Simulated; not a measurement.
## Single-point calculation of SnPt3

SnPt3 (Pm-3m, 4 atoms in the cell), computed with DFT, PBE, plane waves, PAW, Ueff = 5 eV on Pt d, no spin polarisation.

The structure derives from an entry of the Crystallography Open Database.

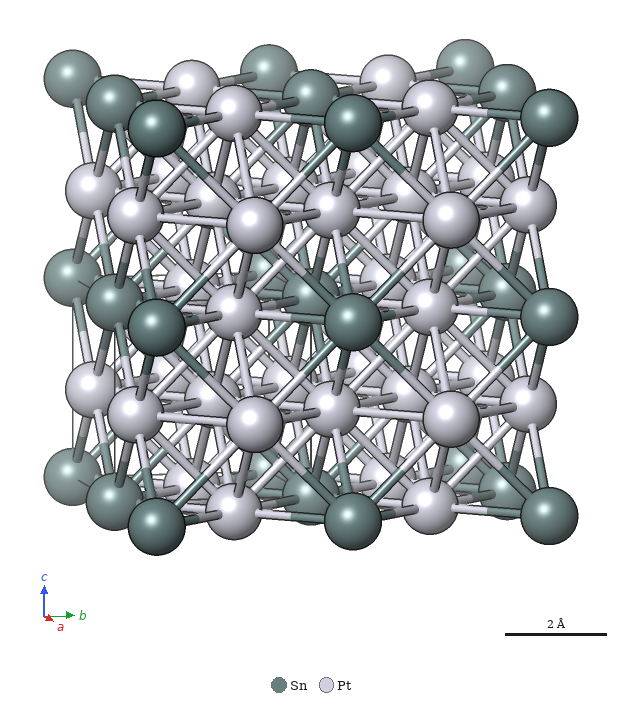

Figure 1. The structure (ball-and-stick view of the cell of the calculation, repeated 2 × 2 × 2, seen slightly off an axis). An atom can appear more than once, as a periodic image.

Input
```yaml
crystal:
  lattice:
    - [4.0, 0.0, 0.0]
    - [0.0, 4.0, 0.0]
    - [0.0, 0.0, 4.0]
  atoms:
    - { symbol: Sn, position: [0.0, 0.0, 0.0] }
    - { symbol: Pt, position: [0.0, 0.5, 0.5] }
    - { symbol: Pt, position: [0.5, 0.0, 0.5] }
    - { symbol: Pt, position: [0.5, 0.5, 0.0] }
basis:
  ecutwfc: "33.1 Ry"
  ecutrho_ratio: 4
kpoints:
  mp_grid: { grid: [8, 8, 8] }
hamiltonian:
  xc: pbe
  hubbard: { sites: [{ species: Pt, l: d, u_eff: 5.0 }], double_counting: amf }
scf:
  occupations: { method: gaussian, width: 0.05 }
output:
  forces: true
  stress: true
  write_density: true
  write_potential: true
  elf: true
  volumetric_format: npy
```

Run on 4 threads of Arm Neoverse V2, 112 GiB of memory available, shared host.

Launched with:
```bash
dft run input.yaml --threads 4 --pin off --max-ram 9216MiB --backend cpu --events-out ev --progress --plain --runs-dir out
```

The program's output
```
Sn: projections on atomic orbitals take those of the free atom [Kr] 4d10 5s2 5p2, of charge +0.00 (hamiltonian.pseudopotentials.projection_atoms); the dataset's partial waves leave at most 5.0e-6 of an orbital's norm unspanned inside its sphere
Pt: projections on atomic orbitals take those of the free atom [Kr 4d10 4f14] 5s2 5p6 5d9 6s1, of charge +0.00 (hamiltonian.pseudopotentials.projection_atoms); the dataset's partial waves leave at most 9.1e-5 of an orbital's norm unspanned inside its sphere
Engine: dft, aarch64-unknown-linux-gnu
Pseudopotentials: kind: paw
Pseudopotential: Sn, paw, valence charge 14, recommended cutoff 420 eV (normal), Sn.paw
Pseudopotential: Pt, paw, valence charge 18, recommended cutoff 420 eV (normal), Pt.paw
Functional definition: PBE
  parameter kappa = 0.804
  parameter beta = 0.06672455060314922
  exchange = pbe_x(kappa = kappa, mu = beta*pi^2/3)
  correlation = pbe_c(beta = beta)
Crystal: 4 atoms, lattice volume = 64.000 Å³
Basis set: ecut = 450.3484423711014 eV, 1357 PW (Γ), exchange–correlation on 60×60×60 points (8 copies of the dense FFT grid, shifted against one another)
Bands: 41, of which v1, the nominal top of the filled ones, is band 34 counted from 1 (33 counted from 0)
Symmetry: 48 space group operations
Space group: Pm-3m (ITA 221), of the structure as read, at distance tolerance 4.0e-5 Å
k-points: 35 of 512
Non-local potential: Sn, projectors of the file, l = 0: 2, l = 1: 2, l = 2: 2, l = 3: 2
Non-local potential: Pt, projectors of the file, l = 0: 3, l = 1: 2, l = 2: 2, l = 3: 1
PAW form: soft (Blöchl's): semilocal exchange-correlation on the pseudo side does not see the compensation charge
PAW one-centre angular grid: Sn, 590 points (default); XC on 64 Gauss nodes
PAW one-centre angular grid: Pt, 590 points (default); XC on 64 Gauss nodes
Initial density: superposition of atomic densities (chi_scale 0.1, normalization cell, long waves kept (reshape's long-wave potential 0.00 eV rms))
Initial wavefunctions: pseudopotential atomic-orbital guess
Functional: x = pbe(κ = 0.804, μ = 0.2195149727645171), c = pbe(β = 0.06672455060314922)
SCF iter   1: F=—  HF=-43596.049802 eV  |F-HF|=—  |Δ(HF+E_count)|=         —  Δρ=8.66e-2  dr2=5.42e0  ethr=3.10e-3  ⟨swp⟩=5.9  Hψ=5230  notcnv=0
preconditioner: auto → Resta (q_TF=auto, 2.756 Å⁻¹)  ε∞=6.7  [insulator: Δε(μ)=0.059 eV  Ē_g=12.894 eV  σ=0.050 eV  W_gap=0.52  n_scr=26 (ndim 8)  ℏωp=30.8 eV  f_vac=0.000  D(μ)=1.68/eV (n_scr^D=6)  ε∞_Penn≈6.7]
SCF iter   2: F=—  HF=-43594.757478 eV  |F-HF|=—  |Δ(HF+E_count)|=    1.29e0  Δρ=2.83e-2  dr2=3.65e-1  ethr=3.10e-3  ⟨swp⟩=2.0  Hψ=2375  notcnv=0  defer=83
SCF iter   3: F=—  HF=-43594.700060 eV  |F-HF|=—  |Δ(HF+E_count)|=   5.74e-2  Δρ=1.05e-2  dr2=2.75e-2  ethr=5.37e-4  ⟨swp⟩=2.1  Hψ=2055  notcnv=0  defer=77
SCF iter   4: F=—  HF=-43594.703693 eV  |F-HF|=—  |Δ(HF+E_count)|=   3.63e-3  Δρ=1.08e-3  dr2=6.47e-4  ethr=4.04e-5  ⟨swp⟩=1.5  Hψ=1596  notcnv=0  defer=72
SCF iter   5: F=—  HF=-43594.703710 eV  |F-HF|=—  |Δ(HF+E_count)|=   1.69e-5  Δρ=3.32e-4  dr2=5.18e-5  ethr=9.51e-7  ⟨swp⟩=2.3  Hψ=2328  notcnv=0  defer=72
SCF iter   6: F=—  HF=-43594.703707 eV  |F-HF|=—  |Δ(HF+E_count)|=   3.05e-6  Δρ=4.87e-5  dr2=1.62e-6  ethr=7.62e-8  ⟨swp⟩=2.0  Hψ=2101  notcnv=0  defer=72
SCF iter   7: F=-43594.703707 eV  HF=-43594.703707 eV  |F-HF|=6.92e-9  |Δ(HF+E_count)|=   1.12e-7  Δρ=8.46e-6  dr2=2.87e-8  ethr=1.47e-10  ⟨swp⟩=14.2  Hψ=10707  notcnv=0
SCF 1 converged in 7 iterations: F = -43594.703707 eV  dr2 = 2.87e-8
  greatest PAW one-centre occupation: 1.000 electrons in one spin orbital (limit 2), on the Pt atom at site 1 (counted from 0), in its partial waves of l = 0
```

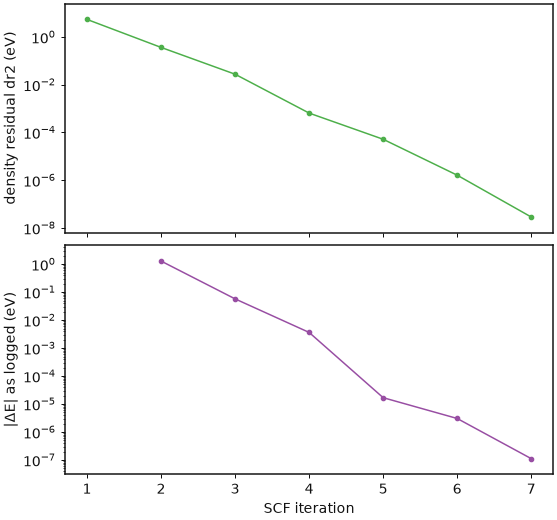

Figure 2. Convergence of the self-consistent field: density residual dr2 and size of the energy change against the SCF iteration. The residual falls at every step.

```
SCF converged after 7 iterations
Free energy (F): -43594.703707 eV
Harris-Foulkes:  -43594.703707 eV  (|F-HF|=6.92e-9)
Internal energy: -43594.701332 eV  (E = F + TS)
E sigma→0 (E₀):  -43594.702519 eV
Entropy (-TS):   -0.002375 eV (-0.594 meV/atom)
Fermi energy:    21.793769 eV
--- Per-component energies (eV) ---
  E_band       = -418.940160
  E_kinetic    = 2109.661792
  E_local      = -5160.882835  (includes V_loc(G=0)·N_el)
  E_nonlocal   = 569.268806
  E_hartree    = 2150.677605
  E_xc         = -1170.128207
  E_vxc        = -1008.143841  (∫ρ·V_xc dr)
  E_hubbard    = -0.068038  (on-site DFT+U / exact-exchange correction)
  E_vhub       = -0.136084  (the Hubbard potential's part of the band-sum identity)
  E_paw        = -32504.583126  (= ΣΔE_a)
  E_vpaw       = -1230.063037  (= ΣTr[D̂ρ^β])
  E_aug_tail   = 0.000762  (compensation charges beyond the density's cutoff)
  E_ewald      = -9588.648090
  E_smearing   = -0.002375  (= −TS)
  E_closure    = 0.000000  (closes the sum)
  Σ components = -43594.703707   (vs F -43594.703707, Δ=0.00e0)
DFT+U double counting: amf (around mean field; hamiltonian.hubbard.double_counting)
--- Forces (eV/Å), atoms counted from 1 ---
  atom   1  Sn    -0.00000000     0.00000000    -0.00000000
  atom   2  Pt     0.00000000     0.00000000     0.00000000
  atom   3  Pt    -0.00000000    -0.00000000    -0.00000000
  atom   4  Pt     0.00000000     0.00000000    -0.00000000
  max |Σ_I F_I| component: 6.23e-29 eV/Å
--- Stress (GPa, compression-positive) ---
       10.079812       0.000000       0.000000
        0.000000      10.079812       0.000000
       -0.000000       0.000000      10.079812
  P = ⅓ Tr σ = 10.0798 GPa (100.798 kbar)
--- Band table (eV; the first three rows and the last of 35) ---
  k-point 0: bands = ["-76.7411", "-76.7162", "-76.7162", "-31.1182", "-31.1182", "-31.1182", "-30.9804", "-30.9804", "-30.9804", "-30.8494", "-30.8494", "-30.8494", "-0.2782", "-0.2782", "-0.2609", "-0.2609", "-0.2609", "9.7026", "14.3720", "15.8472", "15.8472", "16.1748", "16.1748", "16.1748", "19.1252", "19.1252", "19.1252", "20.2552", "20.2552", "20.4810", "20.4810", "20.4810", "21.2019", "22.0172", "22.0172", "22.0172", "24.7029", "28.0037", "28.0037", "29.5280", "29.5280"]
  k-point 1: bands = ["-76.7402", "-76.7170", "-76.7161", "-31.1126", "-31.1126", "-31.1093", "-30.9819", "-30.9819", "-30.9808", "-30.8595", "-30.8535", "-30.8535", "-0.2758", "-0.2718", "-0.2605", "-0.2586", "-0.2586", "9.8794", "14.4870", "15.7130", "15.9999", "16.2198", "16.2202", "16.2202", "18.7699", "18.7699", "19.0412", "19.6103", "20.2453", "20.2882", "20.5862", "20.5862", "21.0323", "22.0177", "22.2829", "22.2829", "25.0251", "27.7913", "27.9656", "29.6292", "29.6292"]
  k-point 2: bands = ["-76.7379", "-76.7192", "-76.7160", "-31.0976", "-31.0976", "-31.0839", "-30.9867", "-30.9867", "-30.9819", "-30.8876", "-30.8638", "-30.8638", "-0.2698", "-0.2596", "-0.2561", "-0.2532", "-0.2532", "10.3938", "14.6578", "15.3323", "16.3190", "16.3190", "16.3389", "16.4341", "18.3243", "18.3243", "18.6518", "18.8293", "19.8213", "20.1502", "20.2315", "20.2315", "20.6139", "22.0189", "23.2919", "23.2919", "24.5612", "27.8692", "28.8428", "29.2178", "29.2178"]
  k-point 34: bands = ["-76.7231", "-76.7231", "-76.7231", "-31.1694", "-31.1128", "-31.1128", "-31.1128", "-30.8900", "-30.8900", "-30.8900", "-30.8417", "-30.8417", "-0.2775", "-0.2775", "-0.2775", "-0.2162", "-0.2162", "12.1018", "15.4544", "15.4544", "15.4544", "17.7218", "17.7218", "17.7218", "18.2183", "18.2183", "18.2183", "18.8711", "18.8711", "18.8711", "19.6401", "19.6401", "20.9824", "21.4607", "21.4607", "21.4607", "22.6927", "25.4241", "25.4241", "25.4241", "34.1069"]
Occupation matrices written to [file]
```

File rho_z.tsv
```
# z_ang	rho[e/angstrom^3]
# format = dft-planar-average/11
# lattice	4.000000000	0.000000000	0.000000000
# lattice	0.000000000	4.000000000	0.000000000
# lattice	0.000000000	0.000000000	4.000000000
# sites	4
# site	50	0.000000000	0.000000000	0.000000000
# site	78	0.000000000	2.000000000	2.000000000
# site	78	2.000000000	0.000000000	2.000000000
# site	78	2.000000000	2.000000000	0.000000000
0.000000	1.818960e0
0.133333	1.719149e0
0.266667	1.459942e0
0.400000	1.131004e0
0.533333	8.197411e-1
0.666667	5.822708e-1
0.800000	4.396991e-1
0.933333	3.854912e-1
1.066667	4.031000e-1
1.200000	4.993686e-1
1.333333	6.978518e-1
1.466667	9.938344e-1
1.600000	1.340762e0
1.733333	1.666455e0
1.866667	1.898174e0
2.000000	1.982353e0
2.133333	1.898174e0
2.266667	1.666455e0
2.400000	1.340762e0
2.533333	9.938344e-1
2.666667	6.978518e-1
2.800000	4.993686e-1
2.933333	4.031000e-1
3.066667	3.854912e-1
3.200000	4.396991e-1
3.333333	5.822708e-1
3.466667	8.197411e-1
3.600000	1.131004e0
3.733333	1.459942e0
3.866667	1.719149e0
```

File v_z.tsv
```
# z_ang	v_es[eV]	v_tot[eV]
# format = dft-planar-average/11
# xc	pbe
# density_cutoff_ev	1801.3937694844055
# datasets	Sn=:simpson_from_first_knot:soft	Pt=:simpson_from_first_knot:soft
# lattice	4.000000000	0.000000000	0.000000000
# lattice	0.000000000	4.000000000	0.000000000
# lattice	0.000000000	0.000000000	4.000000000
# sites	4
# site	50	0.000000000	0.000000000	0.000000000
# site	78	0.000000000	2.000000000	2.000000000
# site	78	2.000000000	0.000000000	2.000000000
# site	78	2.000000000	2.000000000	0.000000000
0.000000	9.841694e0	-5.727242e0
0.133333	9.941934e0	-5.426801e0
0.266667	1.031957e1	-4.482741e0
0.400000	1.115321e1	-2.820639e0
0.533333	1.257388e1	-4.713359e-1
0.666667	1.450796e1	2.309366e0
0.800000	1.654828e1	4.952903e0
0.933333	1.802987e1	6.687059e0
1.066667	1.822746e1	6.757011e0
1.200000	1.673769e1	4.806718e0
1.333333	1.389461e1	1.259145e0
1.466667	1.043869e1	-3.036272e0
1.600000	7.078934e0	-7.231724e0
1.733333	4.337602e0	-1.066311e1
1.866667	2.558303e0	-1.288619e1
2.000000	1.942876e0	-1.365273e1
2.133333	2.558303e0	-1.288619e1
2.266667	4.337602e0	-1.066311e1
2.400000	7.078934e0	-7.231724e0
2.533333	1.043869e1	-3.036272e0
2.666667	1.389461e1	1.259145e0
2.800000	1.673769e1	4.806718e0
2.933333	1.822746e1	6.757011e0
3.066667	1.802987e1	6.687059e0
3.200000	1.654828e1	4.952903e0
3.333333	1.450796e1	2.309366e0
3.466667	1.257388e1	-4.713359e-1
3.600000	1.115321e1	-2.820639e0
3.733333	1.031957e1	-4.482741e0
3.866667	9.941934e0	-5.426801e0
```

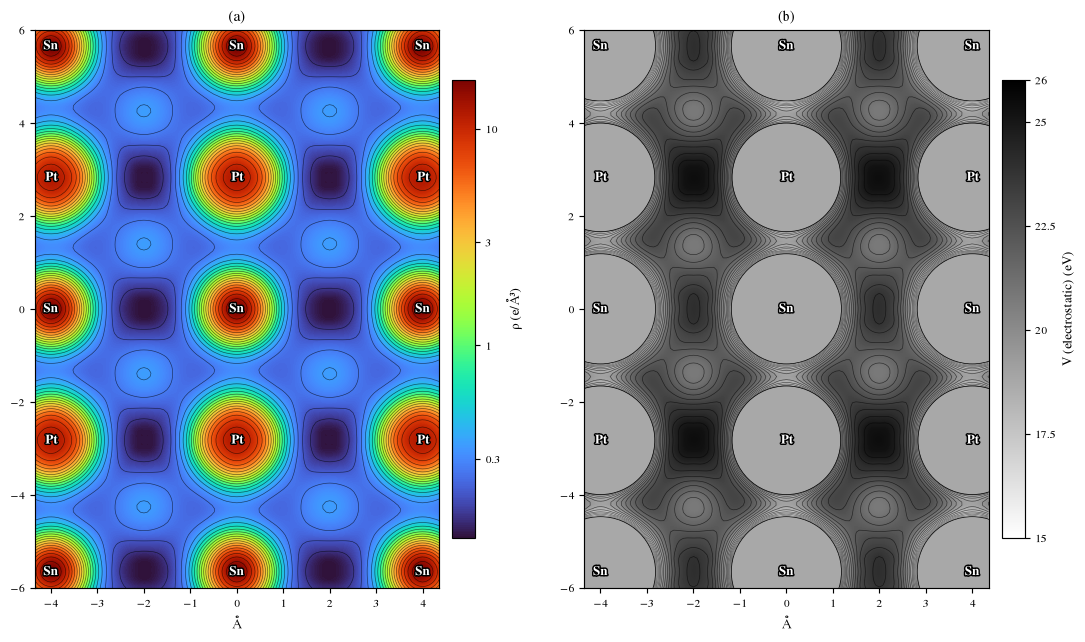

Figure 3. (a) valence electron density; (b) electrostatic potential energy of an electron on the (101) plane of the conventional cell. Grey discs, where drawn, cover atomic cores. Atoms in the plane: Sn and Pt. Sn–Pt (2.83 Å): the density is about 0.32 e/Å³ at the midpoint. Away from the nuclei the density in this plane falls to 0.13 e/Å³ at its lowest. Outside the cores the potential energy rises away from the atoms and is highest about 2.0 Å from the nearest atoms; outside the discs it spans about 10 eV, and its zero is arbitrary. The fields are those of the smooth PAW valence density.

Summary

```tsv
quantity	value
outcome	converged
space group (tolerance 0.01 Å)	Pm-3m (221)
electrons treated	68
free energy	−43594.7037 eV
Fermi energy	21.794 eV
pressure	10.08 GPa
largest force (length of the vector)	under 0.001 eV/Å
wall time	2.9 s (CPU time 9.3 s)
peak memory	0.48 GiB
```

Notes

Settings chosen away from the usual ones: basis.ecutwfc = "33.1 Ry", hamiltonian.hubbard = {"sites": [{"species": "Pt", "l": "d", "u_eff": 5.0}], "double_counting": "amf"}. Spin–orbit coupling is left out, which matters for Pt. The cell is under a pressure of 10.1 GPa at this level, so it is not at its equilibrium volume.
